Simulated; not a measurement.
## Rh_Be (+2) in a 120-atom cell of Be3N2 (P6_3/mmc)

One charge state (+2) of a substitutional impurity in Be3N2 (P6_3/mmc), run in a cell of 120 host atoms with 1 Be taken out and 1 Rh put in.

Method: plane-wave PAW DFT, PBEsol; relaxation and single points of a defect supercell at fixed charge in a uniform background.

## (1) The structure

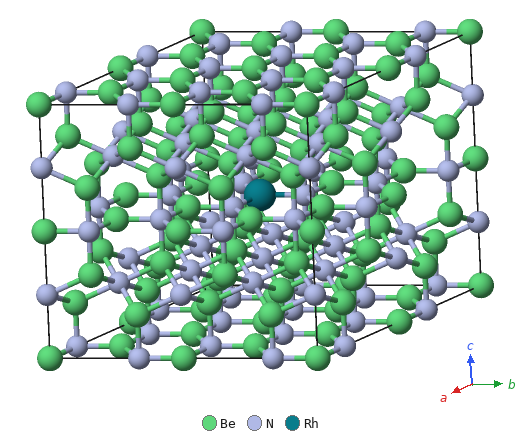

The starting structure, seen slightly off an axis (beryllium green, nitrogen light blue, rhodium blue). Some periodic images of atoms are drawn too.

The cell holds 120 atoms: 71 Be, 48 N and 1 Rh. Cell: a = 9.829 Å, b = 9.829 Å, c = 9.710 Å, α = 90.0°, β = 90.0°, γ = 120.0°. It derives from Be3N2 (space group P6_3/mmc). Nearest the centre at fractional (0.500, 0.500, 0.750): Rh106 at 0.00 Å, N118 at 1.64 Å, N119 at 1.64 Å, N30 at 1.64 Å, Be94 at 2.34 Å, Be97 at 2.34 Å, Be9 at 2.34 Å, Be6 at 2.34 Å. The cell carries charge +2.

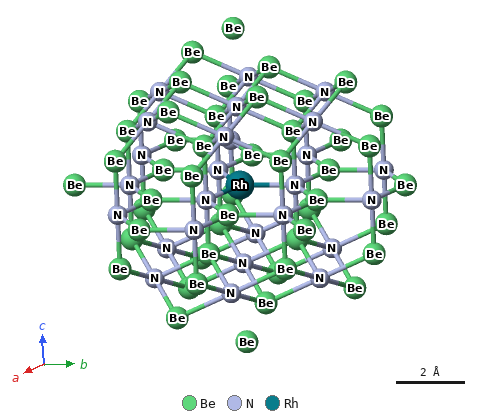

The atoms within 5 Å of the centre. Bonds to atoms that aren't drawn are left out.

Known beforehand: the electronic dielectric constant, (4.54, 4.54, 5.47), and the static one, (11.71, 11.71, 32.82), computed on the host (DFPT, PBEsol).

The cell's shortest repeat is 9.7 Å.

The run is spin-polarised, with the moment locked to 5 μB.

## (2) Geometry, PBEsol

Random displacements of about 0.05 Å break the site symmetry at the start, so that the relaxation can reach a distorted minimum if there is one. Forces are taken at one point at (¼, ¼, ¼). The cell holds 2 electrons fewer than the neutral one, with a uniform background that keeps it neutral on the whole. The moment is locked at 5 μB to get this spin state; other moments, where tried, are runs of their own.

The input, qp2_M5.relax/input.yaml:

```yaml
crystal:
  lattice:
    - [8.51188336, 4.91433815, 0.0]
    - [-8.51188336, 4.91433815, 0.0]
    - [0.0, 0.0, 9.71005664]
  atoms:
    - { symbol: Be, position: [0.0, 0.33333333, 0.07824696] }
    - { symbol: Be, position: [0.16666667, 0.16666667, 0.07824696] }
    - { symbol: Be, position: [0.33333333, 0.0, 0.07824696] }
    - { symbol: Be, position: [0.0, 0.16666667, 0.57824696] }
    - { symbol: Be, position: [0.16666667, 0.0, 0.57824696] }
    - { symbol: Be, position: [0.33333333, 0.33333333, 0.57824696] }
    - { symbol: Be, position: [0.0, 0.16666667, 0.92175304] }
    - { symbol: Be, position: [0.16666667, 0.0, 0.92175304] }
    - { symbol: Be, position: [0.33333333, 0.33333333, 0.92175304] }
    - { symbol: Be, position: [0.0, 0.33333333, 0.42175304] }
    - { symbol: Be, position: [0.16666667, 0.16666667, 0.42175304] }
    - { symbol: Be, position: [0.33333333, 0.0, 0.42175304] }
    - { symbol: Be, position: [0.0, 0.0, 0.25] }
    - { symbol: Be, position: [0.16666667, 0.33333333, 0.25] }
    - { symbol: Be, position: [0.33333333, 0.16666667, 0.25] }
    - { symbol: Be, position: [0.0, 0.0, 0.75] }
    - { symbol: Be, position: [0.16666667, 0.33333333, 0.75] }
    - { symbol: Be, position: [0.33333333, 0.16666667, 0.75] }
    - { symbol: "N", position: [0.0, 0.0, 0.0] }
    - { symbol: "N", position: [0.16666667, 0.33333333, 0.0] }
    - { symbol: "N", position: [0.33333333, 0.16666667, 0.0] }
    - { symbol: "N", position: [0.0, 0.0, 0.5] }
    - { symbol: "N", position: [0.16666667, 0.33333333, 0.5] }
    - { symbol: "N", position: [0.33333333, 0.16666667, 0.5] }
    - { symbol: "N", position: [0.0, 0.33333333, 0.25] }
    - { symbol: "N", position: [0.16666667, 0.16666667, 0.25] }
    - { symbol: "N", position: [0.33333333, 0.0, 0.25] }
    - { symbol: "N", position: [0.0, 0.16666667, 0.75] }
    - { symbol: "N", position: [0.16666667, 0.0, 0.75] }
    - { symbol: "N", position: [0.33333333, 0.33333333, 0.75] }
    - { symbol: Be, position: [0.0, 0.83333333, 0.07824696] }
    - { symbol: Be, position: [0.16666667, 0.66666667, 0.07824696] }
    - { symbol: Be, position: [0.33333333, 0.5, 0.07824696] }
    - { symbol: Be, position: [0.0, 0.66666667, 0.57824696] }
    - { symbol: Be, position: [0.16666667, 0.5, 0.57824696] }
    - { symbol: Be, position: [0.33333333, 0.83333333, 0.57824696] }
    - { symbol: Be, position: [0.0, 0.66666667, 0.92175304] }
    - { symbol: Be, position: [0.16666667, 0.5, 0.92175304] }
    - { symbol: Be, position: [0.33333333, 0.83333333, 0.92175304] }
    - { symbol: Be, position: [0.0, 0.83333333, 0.42175304] }
    - { symbol: Be, position: [0.16666667, 0.66666667, 0.42175304] }
    - { symbol: Be, position: [0.33333333, 0.5, 0.42175304] }
    - { symbol: Be, position: [0.0, 0.5, 0.25] }
    - { symbol: Be, position: [0.16666667, 0.83333333, 0.25] }
    - { symbol: Be, position: [0.33333333, 0.66666667, 0.25] }
    - { symbol: Be, position: [0.0, 0.5, 0.75] }
    - { symbol: Be, position: [0.16666667, 0.83333333, 0.75] }
    - { symbol: Be, position: [0.33333333, 0.66666667, 0.75] }
    - { symbol: "N", position: [0.0, 0.5, 0.0] }
    - { symbol: "N", position: [0.16666667, 0.83333333, 0.0] }
    - { symbol: "N", position: [0.33333333, 0.66666667, 0.0] }
    - { symbol: "N", position: [0.0, 0.5, 0.5] }
    - { symbol: "N", position: [0.16666667, 0.83333333, 0.5] }
    - { symbol: "N", position: [0.33333333, 0.66666667, 0.5] }
    - { symbol: "N", position: [0.0, 0.83333333, 0.25] }
    - { symbol: "N", position: [0.16666667, 0.66666667, 0.25] }
    - { symbol: "N", position: [0.33333333, 0.5, 0.25] }
    - { symbol: "N", position: [0.0, 0.66666667, 0.75] }
    - { symbol: "N", position: [0.16666667, 0.5, 0.75] }
    - { symbol: "N", position: [0.33333333, 0.83333333, 0.75] }
    - { symbol: Be, position: [0.5, 0.33333333, 0.07824696] }
    - { symbol: Be, position: [0.66666667, 0.16666667, 0.07824696] }
    - { symbol: Be, position: [0.83333333, 0.0, 0.07824696] }
    - { symbol: Be, position: [0.5, 0.16666667, 0.57824696] }
    - { symbol: Be, position: [0.66666667, 0.0, 0.57824696] }
    - { symbol: Be, position: [0.83333333, 0.33333333, 0.57824696] }
    - { symbol: Be, position: [0.5, 0.16666667, 0.92175304] }
    - { symbol: Be, position: [0.66666667, 0.0, 0.92175304] }
    - { symbol: Be, position: [0.83333333, 0.33333333, 0.92175304] }
    - { symbol: Be, position: [0.5, 0.33333333, 0.42175304] }
    - { symbol: Be, position: [0.66666667, 0.16666667, 0.42175304] }
    - { symbol: Be, position: [0.83333333, 0.0, 0.42175304] }
    - { symbol: Be, position: [0.5, 0.0, 0.25] }
    - { symbol: Be, position: [0.66666667, 0.33333333, 0.25] }
    - { symbol: Be, position: [0.83333333, 0.16666667, 0.25] }
    - { symbol: Be, position: [0.5, 0.0, 0.75] }
    - { symbol: Be, position: [0.66666667, 0.33333333, 0.75] }
    - { symbol: Be, position: [0.83333333, 0.16666667, 0.75] }
    - { symbol: "N", position: [0.5, 0.0, 0.0] }
    - { symbol: "N", position: [0.66666667, 0.33333333, 0.0] }
    - { symbol: "N", position: [0.83333333, 0.16666667, 0.0] }
    - { symbol: "N", position: [0.5, 0.0, 0.5] }
    - { symbol: "N", position: [0.66666667, 0.33333333, 0.5] }
    - { symbol: "N", position: [0.83333333, 0.16666667, 0.5] }
    - { symbol: "N", position: [0.5, 0.33333333, 0.25] }
    - { symbol: "N", position: [0.66666667, 0.16666667, 0.25] }
    - { symbol: "N", position: [0.83333333, 0.0, 0.25] }
    - { symbol: "N", position: [0.5, 0.16666667, 0.75] }
    - { symbol: "N", position: [0.66666667, 0.0, 0.75] }
    - { symbol: "N", position: [0.83333333, 0.33333333, 0.75] }
    - { symbol: Be, position: [0.5, 0.83333333, 0.07824696] }
    - { symbol: Be, position: [0.66666667, 0.66666667, 0.07824696] }
    - { symbol: Be, position: [0.83333333, 0.5, 0.07824696] }
    - { symbol: Be, position: [0.5, 0.66666667, 0.57824696] }
    - { symbol: Be, position: [0.66666667, 0.5, 0.57824696] }
    - { symbol: Be, position: [0.83333333, 0.83333333, 0.57824696] }
    - { symbol: Be, position: [0.5, 0.66666667, 0.92175304] }
    - { symbol: Be, position: [0.66666667, 0.5, 0.92175304] }
    - { symbol: Be, position: [0.83333333, 0.83333333, 0.92175304] }
    - { symbol: Be, position: [0.5, 0.83333333, 0.42175304] }
    - { symbol: Be, position: [0.66666667, 0.66666667, 0.42175304] }
    - { symbol: Be, position: [0.83333333, 0.5, 0.42175304] }
    - { symbol: Be, position: [0.5, 0.5, 0.25] }
    - { symbol: Be, position: [0.66666667, 0.83333333, 0.25] }
    - { symbol: Be, position: [0.83333333, 0.66666667, 0.25] }
    - { symbol: Rh, position: [0.5, 0.5, 0.75], spin: 5.0 }
    - { symbol: Be, position: [0.66666667, 0.83333333, 0.75] }
    - { symbol: Be, position: [0.83333333, 0.66666667, 0.75] }
    - { symbol: "N", position: [0.5, 0.5, 0.0] }
    - { symbol: "N", position: [0.66666667, 0.83333333, 0.0] }
    - { symbol: "N", position: [0.83333333, 0.66666667, 0.0] }
    - { symbol: "N", position: [0.5, 0.5, 0.5] }
    - { symbol: "N", position: [0.66666667, 0.83333333, 0.5] }
    - { symbol: "N", position: [0.83333333, 0.66666667, 0.5] }
    - { symbol: "N", position: [0.5, 0.83333333, 0.25] }
    - { symbol: "N", position: [0.66666667, 0.66666667, 0.25] }
    - { symbol: "N", position: [0.83333333, 0.5, 0.25] }
    - { symbol: "N", position: [0.5, 0.66666667, 0.75] }
    - { symbol: "N", position: [0.66666667, 0.5, 0.75] }
    - { symbol: "N", position: [0.83333333, 0.83333333, 0.75] }
  host:
    repeats: [2, 2, 1]
    atoms:
      - { symbol: Be, position: [0.0, 0.66666667, 0.07824696] }
      - { symbol: Be, position: [0.33333333, 0.33333333, 0.07824696] }
      # ... 28 more atoms of the perfect host
total_charge: 2
basis:
  ecutwfc: 420
  xc_grid: 2
hamiltonian:
  xc: pbesol
kpoints:
  mp_grid: { grid: [1, 1, 1], shift: [0.25, 0.25, 0.25] }
magnetization:
  spin_polarized: true
  initial_magnetization: 5
  spin_locking: { lock_magnetization: hard }
scf:
  occupations: { method: fixed }
  max_iter: 80
output:
  forces: true
  charged_corrections:
    epsilon: [4.54, 4.54, 5.47]
    static_epsilon: [11.71, 11.71, 32.82]
    defect_position: [0.5, 0.5, 0.75]
relax:
  f_tol: 0.02
  max_steps: 80
  random_displacement: { amplitude: 0.05, seed: 7001 }
checkpoint:
  write: "../qp2_M5.relax.run"
  compress: false
  write_wavefunctions: true
  write_every: 100000
```

On the command line:

```bash
> dft run input.yaml --threads 8 --pin off --max-ram 22609MiB --backend cpu --events-out ev --progress --plain --runs-dir out
```

Numbers of over 12 decimals in the logs are rounded to 6 here.

Output:

```text
[... repeated set-up lines and file paths are left out, and long positions are rounded to six places ...]
Engine: dft, aarch64-unknown-linux-gnu
Pseudopotentials: kind: paw
Pseudopotential: Be, paw, valence charge 2, recommended cutoff 420 eV (normal), Be.paw
Pseudopotential: N, paw, valence charge 5, recommended cutoff 420 eV (normal), N.paw
Pseudopotential: Rh, paw, valence charge 17, recommended cutoff 420 eV (normal), Rh.paw
Functional definition: PBEsol
  exchange = pbesol_x
  correlation = pbesol_c
Crystal: 120 atoms, lattice volume = 812.349 Å³
Basis set: ecut = 420 eV, 15933 PW (Γ), exchange–correlation on 144×144×144 points (8 copies of the dense FFT grid, shifted against one another)
Bands: 321, of which v1, the nominal top of the filled ones, is band 199 counted from 1 (198 counted from 0)
Symmetry: 1 space group operations
k-points: 1
Non-local potential: Be, projectors of the file, l = 0: 2, l = 1: 2, l = 2: 1
Non-local potential: N, projectors of the file, l = 0: 2, l = 1: 2, l = 2: 1
Non-local potential: Rh, projectors of the file, l = 0: 3, l = 1: 2, l = 2: 2, l = 3: 1
PAW form: soft (Blöchl's): semilocal exchange-correlation on the pseudo side does not see the compensation charge
PAW frozen core: Be, regenerated for the run's functional, and the local potential with it (the file was generated under x = pbe(κ = 0.804, μ = 0.219515), c = pbe(β = 0.066725))
PAW frozen core: N, regenerated for the run's functional, and the local potential with it (the file was generated under x = pbe(κ = 0.804, μ = 0.219515), c = pbe(β = 0.066725))
PAW frozen core: Rh, regenerated for the run's functional, and the local potential with it (the file was generated under x = pbe(κ = 0.804, μ = 0.219515), c = pbe(β = 0.066725))
PAW one-centre angular grid: Be, 110 points (default); XC on 64 Gauss nodes
PAW one-centre angular grid: N, 110 points (default); XC on 64 Gauss nodes
PAW one-centre angular grid: Rh, 590 points (default); XC on 64 Gauss nodes
Initial density: superposition of atomic densities (chi_scale 0.1, normalization cell, long waves kept (reshape's long-wave potential 0.23 eV rms))
Starting moments: Σ|m| = 5 μB on 1 of 120 sites
Initial wavefunctions: pseudopotential atomic-orbital guess
Functional: x = pbesol(κ = 0.804, μ = 0.123457), c = pbesol(β = 0.046)
SCF iter   1: F=—  HF=-31099.143887 eV  |F-HF|=—  |Δ(HF+E_count)|=         —  Δρ=6.89e-2 (↑6.89e-2 ↓6.38e-2)  dr2=1.49e2  dr2_m=3.23e0  M=5.000 μB ∫|m|=5.001 μB  β_m=0.30  ethr=3.10e-3  ⟨swp⟩=5.0  Hψ=2368  notcnv=0  defer=234
preconditioner: auto → Resta (q_TF=auto, 2.421 Å⁻¹)  ε∞=3.5  [insulator: Δε(μ)=1.559 eV  Ē_g=16.295 eV  n_scr=198 (ndim 8)  ℏωp=25.7 eV  f_vac=0.000  ε∞_Penn≈3.5]
spin=Collinear: Resta preconditioning applied to the charge; magnetization (m = ρ↑ − ρ↓) channel mixes plain (no charge-response kernel on spin).
SCF iter   2: F=—  HF=-31065.068595 eV  |F-HF|=—  |Δ(HF+E_count)|=    3.41e1  Δρ=3.82e-2 (↑3.67e-2 ↓3.82e-2)  dr2=3.79e1  dr2_m=2.89e0  M=5.000 μB ∫|m|=5.001 μB  β_m=0.44  ethr=3.10e-3  ⟨swp⟩=2.5  Hψ=1063  notcnv=0  defer=235
SCF iter   3: F=—  HF=-31055.710184 eV  |F-HF|=—  |Δ(HF+E_count)|=    9.36e0  Δρ=1.72e-2 (↑1.72e-2 ↓1.36e-2)  dr2=4.42e0  dr2_m=4.78e-1  M=5.000 μB ∫|m|=5.011 μB  β_m=0.53  ethr=3.10e-3  ⟨swp⟩=2.0  Hψ=1066  notcnv=0  defer=235
SCF iter   4: F=—  HF=-31055.746900 eV  |F-HF|=—  |Δ(HF+E_count)|=   3.67e-2  Δρ=2.03e-2 (↑5.32e-3 ↓2.03e-2)  dr2=7.40e0  dr2_m=7.84e-1  M=5.000 μB ∫|m|=5.015 μB  β_m=0.50  ethr=1.11e-3  ⟨swp⟩=2.5  Hψ=933  notcnv=0  defer=240
SCF iter   5: F=—  HF=-31055.480683 eV  |F-HF|=—  |Δ(HF+E_count)|=   2.66e-1  Δρ=7.96e-3 (↑3.00e-3 ↓7.96e-3)  dr2=1.96e0  dr2_m=6.82e-2  M=5.000 μB ∫|m|=5.057 μB  β_m=0.43  ethr=1.11e-3  ⟨swp⟩=2.5  Hψ=1060  notcnv=0  defer=239
[...]
NSCF: frozen V_eff on 1 k-points
[...]
SCF converged after 2 iterations
Magnetization: 5.0000 μB (201.0000 up, 196.0000 down)
Absolute magnetization: 5.0594 μB (∫|ρ↑−ρ↓|, with the PAW one-centre terms)
Spin contamination: 0.0065 ħ² per cell (⟨S²⟩ above its minimum at these occupations)
Per-site moments (μB) at R_I (Å): [(0.000453515, 0.685106), (4.968388141464426e-5, 0.678732), (0.000453358, 0.685109), [... 117 left out ...]
Free energy (F): -31064.062389 eV
Harris-Foulkes:  -31064.062389 eV  (|F-HF|=1.06e-8)
Internal energy: -31064.062389 eV  (E = F + TS)
E sigma→0 (E₀):  -31064.062389 eV
Fermi energy:    8.748750 (↑ 9.177346, ↓ 7.981494) eV
--- Per-component energies (eV) ---
  E_band       = 442.151988
  E_kinetic    = 8500.914224
  E_local      = -12891.063825  (includes V_loc(G=0)·N_el)
  E_nonlocal   = 2874.233013
  E_hartree    = 4368.718076
  E_xc         = -4519.340346
  E_vxc        = -5468.309177  (∫ρ·V_xc dr)
  E_paw        = -13486.915863  (= ΣΔE_a)
  E_vpaw       = -1311.065997  (= ΣTr[D̂ρ^β])
  E_aug_tail   = 0.005385  (compensation charges beyond the density's cutoff)
  E_ewald      = -15912.914721
  E_core_change = 2.301668  (= ΣΔE_core)
  E_smearing   = -0.000000  (= −TS)
  E_closure    = 0.000000  (closes the sum)
  E_deformation_potential = 38.031850  (in the stress; not in F)
  Σ components = -31064.062389   (vs F -31064.062389, Δ=0.00e0)
--- Forces (eV/Å), atoms counted from 1 ---
  atom   1  Be     0.00074983     0.00055656    -0.00054444
  atom   2  Be    -0.00047652     0.00077607     0.00081707
  [... 3 atoms left out ...]
  atom   6  Be    -0.00083617    -0.00028888    -0.00343379
  [... 2 atoms left out ...]
  atom   9  Be     0.00069004     0.00816514     0.00191226
  [... 20 atoms left out ...]
  atom  30  N      0.00009014    -0.00347317     0.00011804
  [... 63 atoms left out ...]
  atom  94  Be     0.00234181    -0.00267945    -0.00058149
  atom  95  Be    -0.00213344    -0.00169292    -0.00398149
  [... 1 atom left out ...]
  atom  97  Be    -0.00337879     0.00054907     0.00605025
  atom  98  Be    -0.00182548    -0.00327264     0.00086796
  [... 7 atoms left out ...]
  atom 106  Rh    -0.00427961     0.00131377     0.00792023
  [... 11 atoms left out ...]
  atom 118  N      0.00829484    -0.00458695    -0.00007120
  atom 119  N     -0.00242037    -0.00174394     0.00103273
  [... 1 atom left out ...]
  max |Σ_I F_I| component: 9.51e-5 eV/Å
--- Charged-cell corrections in eV (Makov–Payne, q = +2.000 e, ε = [11.710, 11.710, 32.820]) ---
  F (periodic)     = -31064.062389  (uncorrected; the corrections below are reported, never added to it)
  E_corr1          = +0.497151  (monopole, q²α_M/2ε̄L, of the cell on which ε is isotropic)
  F Makov-Payne    = -31063.565238  (F + E_corr1; no measured alignment; for a localised charge, not one spread in a band: unchecked)
  no potential alignment in this run, which stands beside a crystal: run the host's input off dft write-host-input, and read the two finished runs by dft place-levels (neither reads a slab, a wire or a sheet, whose cell leaves a vacuum)
--- Band table (eV) ---
  k-point 0 ↑: bands = ["-71.5382", "-39.5759", "-39.5382", "-39.4927", [... 313 left out ...] "19.8758", "19.9260", "19.9680", "19.9945"]
  k-point 0 ↓: bands = ["-69.8749", "-37.8481", "-37.8391", "-37.8266", [... 313 left out ...] "19.9375", "19.9524", "20.0127", "20.0478"]
--- Relaxed structure (10 steps of the walk, 10 accepted, 0 SCFs on fresh bases) ---
  F+E_penalty+E_count = -31064.06238911 eV   max|allowed force component| = 8.295e-3 eV/Å
  atoms:
    - { symbol: Be, position: [-0.001149, 0.334835, 0.079478] }
    - { symbol: Be, position: [0.157257, 0.157515, 0.082941] }
    [... 3 atoms left out ...]
    - { symbol: Be, position: [0.329645, 0.329900, 0.573910] }
    [... 2 atoms left out ...]
    - { symbol: Be, position: [0.311964, 0.312251, 0.928871] }
    [... 20 atoms left out ...]
    - { symbol: N, position: [0.304298, 0.304560, 0.749382] }
    [... 63 atoms left out ...]
    - { symbol: Be, position: [0.499669, 0.670486, 0.574324] }
    - { symbol: Be, position: [0.670173, 0.499918, 0.574351] }
    [... 1 atom left out ...]
    - { symbol: Be, position: [0.499919, 0.688171, 0.927962] }
    - { symbol: Be, position: [0.688047, 0.500212, 0.927973] }
    [... 7 atoms left out ...]
    - { symbol: Rh, position: [0.499278, 0.499506, 0.778386] }
    [... 11 atoms left out ...]
    - { symbol: N, position: [0.499739, 0.695290, 0.749589] }
    - { symbol: N, position: [0.695036, 0.500005, 0.749590] }
    [... 1 atom left out ...]
```

The job ended after 3.5 min (8 threads of Arm Neoverse V2, shared host; peak memory 3.1 GiB; 20 min of CPU time).

Step by step:

| step | energy less that of the first step (eV) | largest force component (eV/Å) |
| --- | --- | --- |
| 1 | 0.0000 | 14.2761 |
| 2 | -6.9734 | 4.6200 |
| 3 | -8.7458 | 0.1857 |
| 4 | -8.7749 | 0.1722 |
| 5 | -8.7872 | 0.0523 |
| 6 | -8.7934 | 0.1245 |
| 7 | -8.8227 | 0.0796 |
| 8 | -8.8300 | 0.0493 |
| 9 | -8.8307 | 0.0083 |
| 10 | -8.8307 | 0.0083 |

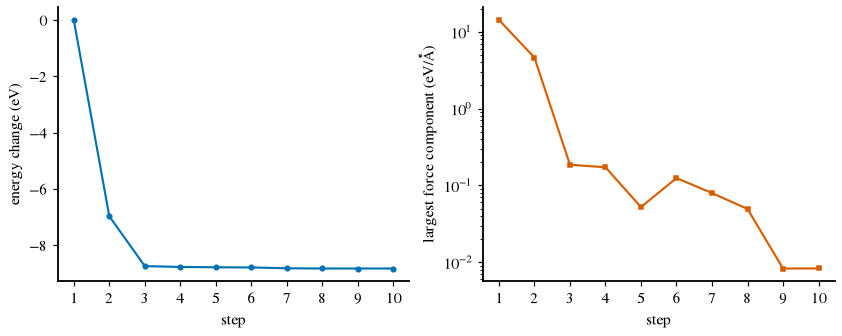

Energy and largest force along the relaxation.

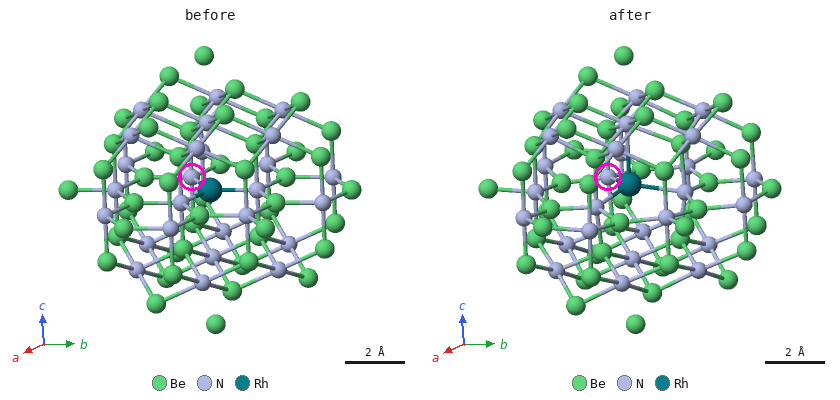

Before and after: the atoms that start within 5 Å of the centre. N30, which moves most, is ringed if it is among them. Bonds to atoms that aren't drawn are left out.

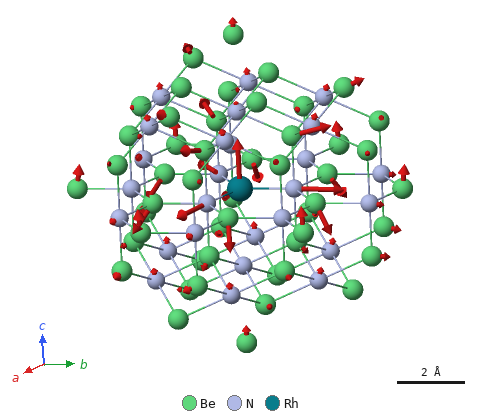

Displacements in the relaxation from the typed sites near the centre, exaggerated, the mean shift taken out; the longest in the cell stands for 0.28 Å. Bonds to atoms that aren't drawn are left out.

The atoms that moved most (Å, from the sites as typed, ahead of the random displacement, the mean shift of all atoms taken out):

| atom | dx | dy | dz | length |
| --- | --- | --- | --- | --- |
| N30 | 0.000 | -0.283 | -0.010 | 0.283 |
| N119 | 0.244 | 0.140 | -0.008 | 0.281 |
| N118 | -0.244 | 0.140 | -0.008 | 0.281 |
| Rh106 | 0.000 | -0.005 | 0.272 | 0.272 |
| Be98 | 0.182 | 0.107 | 0.056 | 0.219 |
| Be9 | 0.000 | -0.208 | 0.065 | 0.218 |
| Be97 | -0.181 | 0.106 | 0.056 | 0.218 |
| Be17 | -0.072 | -0.085 | -0.164 | 0.198 |

The largest force component ends at 0.0083 eV/Å, within the tolerance of 0.02 eV/Å. The energy fell by 8.83 eV, counted from the randomly displaced start.

Neighbours of Rh106 at the end:

| atom | distance (Å) |
| --- | --- |
| N30 | 1.937 |
| N119 | 1.942 |
| N118 | 1.942 |
| N109 | 2.179 |
| Be9 | 2.350 |
| Be97 | 2.353 |
| Be98 | 2.354 |
| Be6 | 2.593 |
| Be95 | 2.596 |
| Be94 | 2.597 |

[end of part 1 of 2]

[Logs are printed without paths, hosts, clocks, repeated set-up lines and the standing remarks that a program may print on its own settings, such as how far it seeks lower states.]

[Hosts, paths, dates, database ids (printed as entryN), source tags and the programs' standing remarks are cut or masked in the printed files.]

[A defect's name tells the site on which it was built; relaxed atoms can leave that site.]

[For some hosts the program warned that the k-mesh of the response run may be too coarse for force constants and the static dielectric constant; such warnings are not shown here.]
